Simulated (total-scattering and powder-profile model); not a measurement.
# Peak width and particle size: CaGe₃

CaGe₃ in the tetragonal space group I4/mmm, a = 7.723 Å and c = 11.470 Å (computed by DFT). The scattering of X-rays by spheres cut from this crystal, 1.2, 2.4 and 3 nm across, was summed over all pairs of atoms (Debye's formula). The particles keep the crystal's positions; real surfaces would relax.

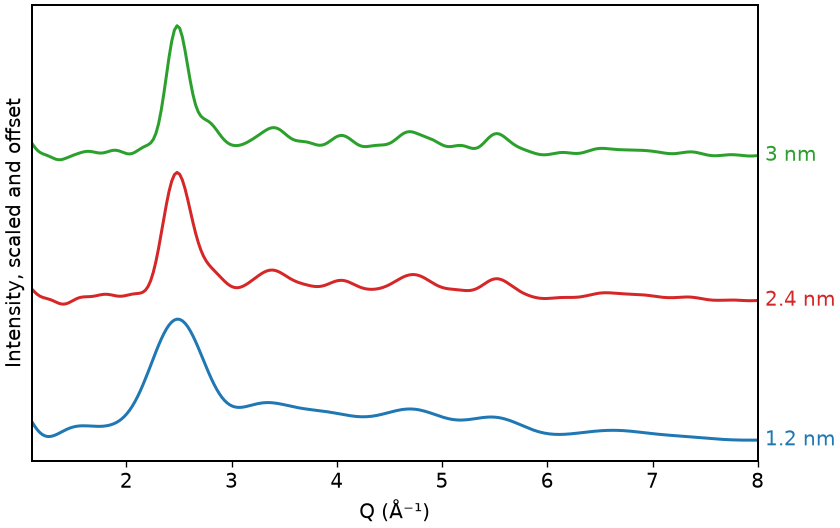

The strongest peak of the largest particle stands at 2.48 Å⁻¹. Its width at half height, counted from the valleys beside it, shrinks from 0.54 Å⁻¹ at 1.2 nm to 0.26 Å⁻¹ at 3 nm. A sphere of diameter D gives peaks about 7/D wide, 0.23 Å⁻¹ for 3 nm. The smallest particle has only 45 atoms, the largest 657. With so few, the lines of the crystal become broad humps. The run says nothing on whether this crystal structure is the stable one.

Measured cost of a run of the study that this comes from (pymatgen, X-ray powder pattern, CaGe3): 1.2 s on 1 thread of Arm Neoverse V2, shared host.
